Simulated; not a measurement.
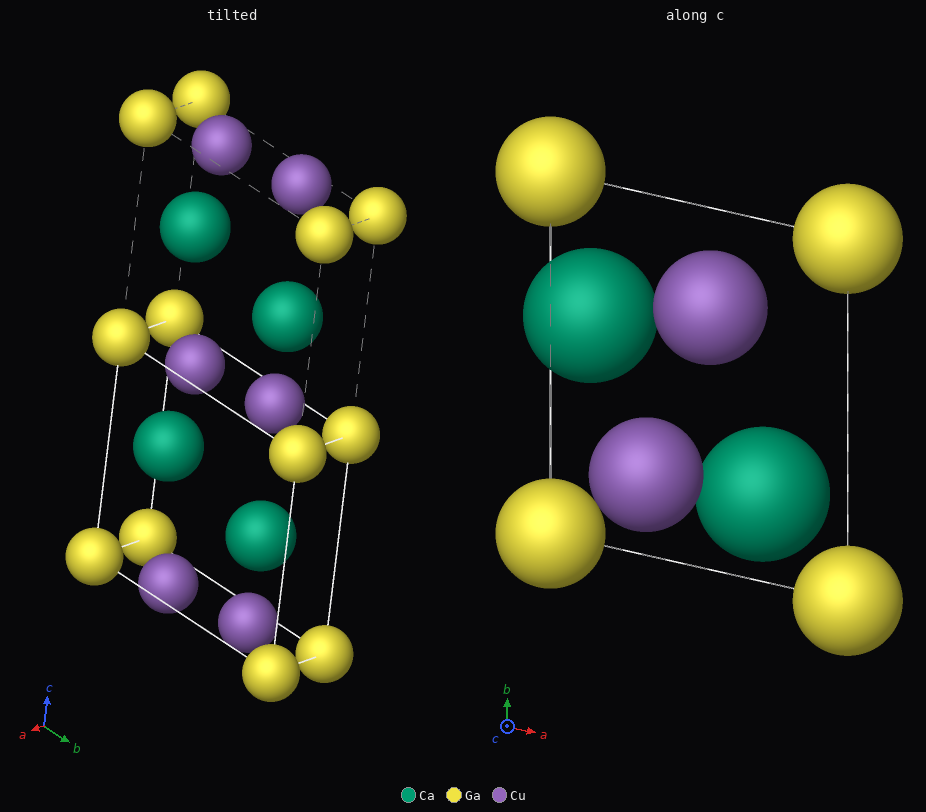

The figure gives a spheres-only picture of the atoms, viewed slightly off an axis and along the c axis. 1×1×2 cells are drawn; the solid outline is the unit cell. Some atoms of the next cells are drawn as well. Cell: a = 4.281 Å, b = 5.342 Å, c = 5.641 Å, α = 118.26°, β = 112.30°, γ = 90.00°.

Summary of the structure:

It has the composition Ca2GaCu2. The atoms as placed leave only P1. With Z = 1, the cell contains 2 Ca, 1 Ga, 2 Cu.

It goes back to a structure listed in the Materials Project. Earlier steps of the study may have refined or changed the cell and positions. It was set up as input for a calculation with the program.

The PBE dynamics run behind this (5 atoms in its input) lasted 0.01 s of wall time on one thread (processor not recorded). The program was a development build.
